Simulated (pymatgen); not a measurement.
# Ti₂CuS₄: powder lines when the lattice is scaled

Ti₂CuS₄, trigonal, space group R3̄m (No. 166), a = 7.024 Å and c = 34.834 Å. Kinematic patterns for X-rays of 1.2398 Å, computed for this cell and for copies with all axes scaled by −2.0 % and +1.0 %.

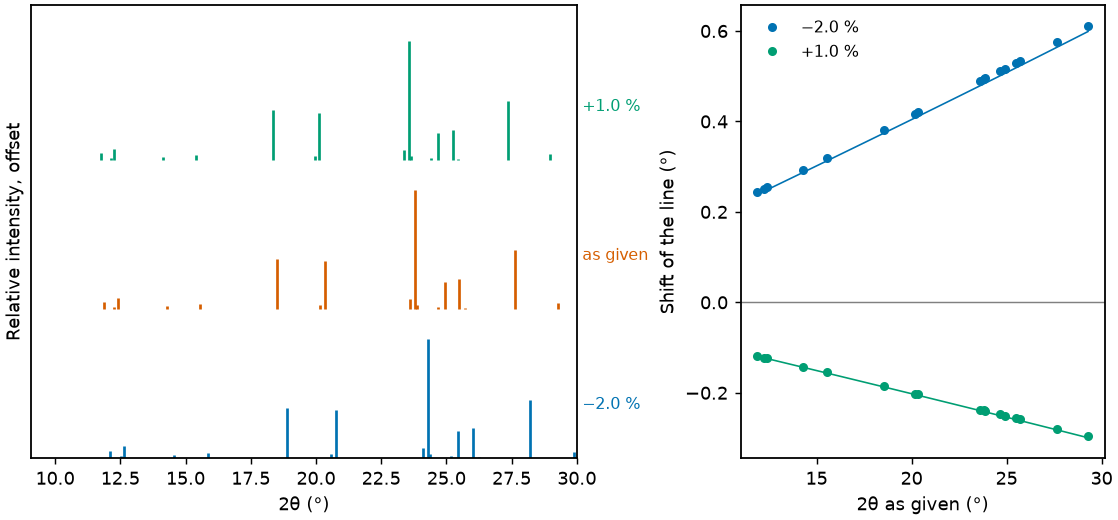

When every axis shrinks by 2.0 %, (101) at 11.88° moves by 0.24° and (1 0 13) at 29.29° by 0.61°. Differentiating Bragg's law gives Δ(2θ) = −2 tan θ · Δd/d (the curves on the right), so the same strain shifts lines at high angles most. That's why lattice constants are best taken from them.

What the underlying runs cost (pymatgen, X-ray powder pattern, Ti2CuS4): 3 runs, 2.2 to 3 s each, on 1 thread of Intel Xeon 6975P-C (Granite Rapids), shared host.
